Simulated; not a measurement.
# CH6AlNOS: single points with varied inputs, part 2 of 2

Gaussian basis; the settings change from run to run. The steps go on from the part before.

### 7 r2SCAN50/ANO-RCC-VTZP

Options: charge +1, multiplicity 2.

File in.yaml:

```yaml
crystal:
  periodic: [false, false, false]
  atoms:
    - {symbol: N, position_ang: [-0.780560, -1.237446, 1.217149]}
    - {symbol: C, position_ang: [0.423657, -0.981519, 0.414271]}
    - {symbol: Al, position_ang: [0.476700, 0.659380, -0.675777]}
    - {symbol: O, position_ang: [1.832635, 1.031347, -1.619078]}
    - {symbol: S, position_ang: [-1.232736, 2.035058, -0.679624]}
    - {symbol: H, position_ang: [-1.603966, -1.299427, 0.631803]}
    - {symbol: H, position_ang: [-0.946168, -0.488209, 1.877211]}
    - {symbol: H, position_ang: [0.591912, -1.846695, -0.237159]}
    - {symbol: H, position_ang: [1.291295, -0.991643, 1.083820]}
    - {symbol: H, position_ang: [1.929006, 1.805433, -2.170237]}
    - {symbol: H, position_ang: [-1.916474, 1.256621, 0.178218]}
basis:
  gaussian: {orbitals: ANO-RCC-VTZP}
total_charge: 1
magnetization: {spin_polarized: true, initial_magnetization: 1}
hamiltonian: {xc: {name: r2SCAN50}}
output: {forces: true}
```

Run with:

```bash
dft run in.yaml --threads 4 --pin off --events-out ev --progress --plain --max-ram 10444MiB
```

Output, shortened:

```text
Functional definition: r2SCAN50
  name "r2SCAN50"
  cite "Bursch, Neugebauer, Ehlert & Grimme, J. Chem. Phys. 156, 134105 (2022) doi:10.1063/5.0086040"
  cite "Furness, Kaplan, Ning, Perdew & Sun, J. Phys. Chem. Lett. 11, 8208 (2020) doi:10.1021/acs.jpclett.0c02405"
  cite "Furness, Kaplan, Ning, Perdew & Sun, J. Phys. Chem. Lett. 11, 9248 (2020) doi:10.1021/acs.jpclett.0c03077"
  parent r2scan
[...]
1971 factors; their error is unknown
[...]
mean field -22139.74706947 eV, -813.6206979434 hartree, gradient 7.3e-5 eV, S^2 0.762397; 0 other end points of the search recorded, 0 dependent functions left out
[...]
reference -22139.74708283 eV, -813.6206984344 hartree; 28, 27 occupied and 214, 215 virtual orbitals, 1971 factors
Total energy: -22139.74708283 eV, -813.6206984344 hartree
Relativity: scalar
Atom 0 at    -0.780560    -1.237446     1.217149 Å, force     1.702017     3.115464    -2.927320 eV/Å
Atom 1 at     0.423657    -0.981519     0.414271 Å, force    -1.027176    -3.213253     2.621613 eV/Å
Atom 2 at     0.476700     0.659380    -0.675777 Å, force     0.276507     2.227319    -1.583136 eV/Å
Atom 3 at     1.832635     1.031347    -1.619078 Å, force    -0.926879    -0.349453     0.706279 eV/Å
Atom 4 at    -1.232736     2.035058    -0.679624 Å, force     0.418337    -0.981000     0.418537 eV/Å
Atom 5 at    -1.603966    -1.299427     0.631803 Å, force    -0.109948    -1.032589     0.305212 eV/Å
Atom 6 at    -0.946168    -0.488209     1.877211 Å, force     0.153746    -0.708876     0.808096 eV/Å
Atom 7 at     0.591912    -1.846695    -0.237159 Å, force    -0.282426     0.480991    -0.303226 eV/Å
Atom 8 at     1.291295    -0.991643     1.083820 Å, force    -0.193272     0.592682    -0.135533 eV/Å
Atom 9 at     1.929006     1.805433    -2.170237 Å, force     0.003353    -0.446553     0.286890 eV/Å
Atom 10 at    -1.916474     1.256621     0.178218 Å, force    -0.014259     0.315268    -0.197412 eV/Å
Dipole moment:    -0.311844    -1.030304     0.831905 e Å
```

It took 31 s on 4 threads of Arm Neoverse V1, shared host; peak memory 1.3 GiB.

Largest force 4.601 eV/Å, ⟨S²⟩ 0.762.

### 8 PBE0-DH/cc-pVTZ-DK

Set apart from the defaults: charge +1, multiplicity 2, a point charge of 1.00 e beside it, the search for lower states set to off.

in.yaml, as its differences from that of step 7:

```diff
@@ -15,6 +15,7 @@
 basis:
-  gaussian: {orbitals: ANO-RCC-VTZP}
+  gaussian: {orbitals: cc-pVTZ-DK, point_charges: [{charge: 1.00, position_ang: [4.699, 0.508, -0.028]}]}
 total_charge: 1
 magnetization: {spin_polarized: true, initial_magnetization: 1}
-hamiltonian: {xc: {name: r2SCAN50}}
+hamiltonian: {xc: {name: PBE0-DH}}
+scf: {lower_state_search: off}
 output: {forces: true}
```

The command is unchanged.

Output, shortened:

```text
Functional definition: PBE0-DH
  name "PBE0-DH"
  cite "Brémond & Adamo, J. Chem. Phys. 135, 024106 (2011) doi:10.1063/1.3604569"
  cite "Perdew, Burke & Ernzerhof, Phys. Rev. Lett. 77, 3865 (1996) doi:10.1103/PhysRevLett.77.3865"
[...]
1403 factors; integrals over basis functions are off by at most 9.7e-4 eV
[...]
mean field -22125.61814481 eV, -813.1014695391 hartree, gradient 4.2e-6 eV, S^2 0.759622; 0 other end points of the search recorded, 0 dependent functions left out
13 core orbitals not correlated: weight in the atoms' cores, before any rotation towards them, 1.000 or more for the frozen orbitals, at most 0.000 for the correlated occupied ones
reference -22125.61816681 eV, -813.1014703476 hartree; 15, 14 occupied and 214, 215 virtual orbitals, 1403 factors
second order -28.46718690 eV of doubles, -0.00000000 eV of singles
[...]
Atom 2 at     0.476700     0.659380    -0.675777 Å, force    -1.076795     2.126635    -1.334436 eV/Å
Atom 3 at     1.832635     1.031347    -1.619078 Å, force     0.432529    -0.639563     0.885941 eV/Å
Atom 4 at    -1.232736     2.035058    -0.679624 Å, force     0.559463    -0.728829     0.233241 eV/Å
Atom 5 at    -1.603966    -1.299427     0.631803 Å, force    -0.378700    -1.064932     0.099723 eV/Å
Atom 6 at    -0.946168    -0.488209     1.877211 Å, force     0.069330    -0.486744     1.016337 eV/Å
Atom 7 at     0.591912    -1.846695    -0.237159 Å, force    -0.285591     0.286319    -0.429952 eV/Å
Atom 8 at     1.291295    -0.991643     1.083820 Å, force    -0.129913     0.495274     0.089030 eV/Å
Atom 9 at     1.929006     1.805433    -2.170237 Å, force    -0.156114    -0.037902    -0.061576 eV/Å
Atom 10 at    -1.916474     1.256621     0.178218 Å, force    -0.110296     0.170712    -0.053443 eV/Å
Dipole moment:    -0.666317    -0.974159     0.788001 e Å
Checks for a lower state left out: starts, cluster_reference, orbital_swaps, neighbouring_geometries, increment
```

Run time: 30 s. Hardware: 4 threads of Arm Neoverse V1, shared host; peak memory 1.2 GiB.

Largest force 4.376 eV/Å, ⟨S²⟩ 0.760.

### 9 wB97X-V/ANO-RCC-VTZP

Options: high accuracy.

in.yaml, as its differences from that of step 8:

```diff
@@ -15,7 +15,5 @@
 basis:
-  gaussian: {orbitals: cc-pVTZ-DK, point_charges: [{charge: 1.00, position_ang: [4.699, 0.508, -0.028]}]}
-total_charge: 1
-magnetization: {spin_polarized: true, initial_magnetization: 1}
-hamiltonian: {xc: {name: PBE0-DH}}
-scf: {lower_state_search: off}
+  gaussian: {orbitals: ANO-RCC-VTZP}
+hamiltonian: {xc: {name: wB97X-V}}
+accuracy: high
 output: {forces: true}
```

Same command.

Output, shortened:

```text
Functional definition: wB97X-V
  name "wB97X-V"
  cite "Mardirossian & Head-Gordon, Phys. Chem. Chem. Phys. 16, 9904 (2014) doi:10.1039/C3CP54374A"
  cite "Becke, J. Chem. Phys. 107, 8554 (1997) doi:10.1063/1.475007"
  cite "Vydrov & Van Voorhis, J. Chem. Phys. 133, 244103 (2010) doi:10.1063/1.3521275"
[...]
      + integral(e_c_pw_opposite_spin*poly(b97_u_opposite, cos0, cos1)) + vv10(b, c)
4656 factors; integrals over basis functions are off by at most 3.9e-9 eV
719 factors; integrals over basis functions are off by at most 1.9e-9 eV
[...]
mean field -22150.04087782 eV, -813.9989884230 hartree, gradient 5.4e-8 eV, S^2 0.000000; 0 other end points of the search recorded, 0 dependent functions left out
[...]
reference -22150.04087745 eV, -813.9989884095 hartree; 28, 28 occupied and 214, 214 virtual orbitals, 4656 factors
Total energy: -22150.04087745 eV, -813.9989884095 hartree
[...]
Atom 1 at     0.423657    -0.981519     0.414271 Å, force     0.281895     0.091180    -0.207877 eV/Å
Atom 2 at     0.476700     0.659380    -0.675777 Å, force    -0.225134    -0.040627     0.143184 eV/Å
Atom 3 at     1.832635     1.031347    -1.619078 Å, force     0.135554     0.067844    -0.114484 eV/Å
Atom 4 at    -1.232736     2.035058    -0.679624 Å, force     0.012842    -0.089388     0.051243 eV/Å
Atom 5 at    -1.603966    -1.299427     0.631803 Å, force    -0.022022    -0.002701     0.008664 eV/Å
Atom 6 at    -0.946168    -0.488209     1.877211 Å, force    -0.019657     0.001153     0.014164 eV/Å
Atom 7 at     0.591912    -1.846695    -0.237159 Å, force     0.003505    -0.014681     0.009092 eV/Å
Atom 8 at     1.291295    -0.991643     1.083820 Å, force     0.002338    -0.015657     0.007792 eV/Å
Atom 9 at     1.929006     1.805433    -2.170237 Å, force     0.041491    -0.004438    -0.018819 eV/Å
Atom 10 at    -1.916474     1.256621     0.178218 Å, force     0.012787     0.066867    -0.049464 eV/Å
Dipole moment:    -0.032267     0.095713    -0.046209 e Å
```

It took 4.7 min on 4 threads of Arm Neoverse V1, shared host; peak memory 2.8 GiB.

Largest force 0.362 eV/Å, dipole 0.53 D.

### 10 wB97/def2-TZVPD

Set apart from the defaults: multiplicity 3, restricted open-shell orbitals.

in.yaml, as its differences from that of step 9:

```diff
@@ -15,5 +15,5 @@
 basis:
-  gaussian: {orbitals: ANO-RCC-VTZP}
-hamiltonian: {xc: {name: wB97X-V}}
-accuracy: high
+  gaussian: {orbitals: def2-TZVPD}
+magnetization: {spin_polarized: false, initial_magnetization: 2}
+hamiltonian: {xc: {name: wB97}}
 output: {forces: true}
```

Same command.

Output, shortened:

```text
Functional definition: wB97
  name "wB97"
  cite "Chai & Head-Gordon, J. Chem. Phys. 128, 084106 (2008) doi:10.1063/1.2834918"
  cite "Becke, J. Chem. Phys. 107, 8554 (1997) doi:10.1063/1.475007"
[...]
  # The coefficients of nought are those of the uniform gas.
[...]
      + integral(e_c_pw_opposite_spin*poly(b97_u_opposite, 1, cos1, cos2, cos3, cos4))
1400 factors; their error is unknown
651 factors; integrals over basis functions are off by at most 3.8e-5 eV
[...]
mean field -22102.89044815 eV, -812.2662420921 hartree, gradient 1.7e-6 eV, S^2 2.000000; 6 other end points of the search recorded, 0 dependent functions left out
[...]
reference -22102.89045223 eV, -812.2662422421 hartree; 29, 27 occupied and 228, 230 virtual orbitals, 1400 factors
Total energy: -22102.89045223 eV, -812.2662422421 hartree
Atom 0 at    -0.780560    -1.237446     1.217149 Å, force     2.402788     1.774104    -3.094856 eV/Å
Atom 1 at     0.423657    -0.981519     0.414271 Å, force    -1.272792    -3.975017     2.612235 eV/Å
Atom 2 at     0.476700     0.659380    -0.675777 Å, force    -0.023021     2.626296     0.848691 eV/Å
Atom 3 at     1.832635     1.031347    -1.619078 Å, force    -0.048645    -0.770050    -0.095441 eV/Å
Atom 4 at    -1.232736     2.035058    -0.679624 Å, force    -0.415168    -0.351572    -0.480880 eV/Å
Atom 5 at    -1.603966    -1.299427     0.631803 Å, force    -0.568130    -0.846965    -0.219651 eV/Å
Atom 6 at    -0.946168    -0.488209     1.877211 Å, force     0.234737     0.510577     1.265937 eV/Å
Atom 7 at     0.591912    -1.846695    -0.237159 Å, force    -0.439207    -0.171873    -0.698347 eV/Å
Atom 8 at     1.291295    -0.991643     1.083820 Å, force     0.048771     0.933685    -0.054305 eV/Å
Atom 9 at     1.929006     1.805433    -2.170237 Å, force    -0.007461     0.047775    -0.034156 eV/Å
Atom 10 at    -1.916474     1.256621     0.178218 Å, force     0.088128     0.223039    -0.049229 eV/Å
Dipole moment:    -0.114337    -0.873619    -0.075276 e Å
```

Wall time 1.7 min (4 threads of Arm Neoverse V1, shared host); peak memory 1.4 GiB.

Largest force 4.924 eV/Å, dipole 4.25 D.

### 11 All runs side by side

```tsv
level	charge	multiplicity	geometry	functions	energy (eV)	time
wB97X/aug-cc-pVDZ	0	1	shaken	177	-22098.897	61 s
PBEsol/6-31++G**	0	1	relaxed	139	-22044.501	4.9 s
PBE0/def2-TZVPP	0	1	relaxed	261	-22097.300	4.7 s
rPW86-PBE/def2-SVPD	0	1	relaxed	162	-22124.706	18 s
PBEsol/cc-pVTZ	0	3	relaxed	242	-22082.514	72 s
r2SCAN50/ANO-RCC-VTZP	1	2	relaxed	242	-22139.747	31 s
PBE0-DH/cc-pVTZ-DK	1	2	relaxed, point charge	242	-22129.177	30 s
wB97X-V/ANO-RCC-VTZP	0	1	relaxed	242	-22150.041	4.7 min
wB97/def2-TZVPD	0	3	relaxed	257	-22102.890	1.7 min
```

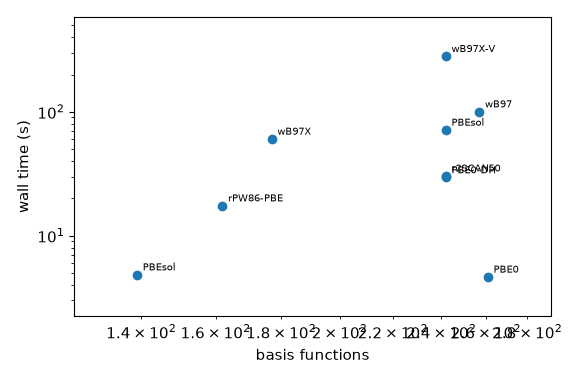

Wall time against the number of basis functions (shared host).

### 12 Results

The summary covers parts 1 to 2.

| quantity | value |
| --- | --- |
| runs | 9 |
| quickest | PBE0/def2-TZVPP, 4.7 s |
| slowest | wB97X-V/ANO-RCC-VTZP, 4.7 min |
| spread of total energies, same state and geometry | 105.5 eV |
| dipole, same state and geometry | 0.39 to 0.53 D |

What this shows: Run time spans a factor of 60, from PBE0/def2-TZVPP to wB97X-V/ANO-RCC-VTZP. The jobs differ in tasks and options as well as level. Total energies at one charge and spin differ by 106 eV between levels, so only differences within one level mean anything. Some of these runs are scalar-relativistic and others not, which shifts the totals of all-electron atoms past neon by several eV an atom and more; core potentials, where a basis has them, take the core out of the total altogether. At the PBE0-D4/def2-TZVP geometry and in the same state, the sound runs without point charges leave forces up to 0.84 eV/Å (rPW86-PBE/def2-SVPD), against 17.2 eV/Å where the atoms were moved.
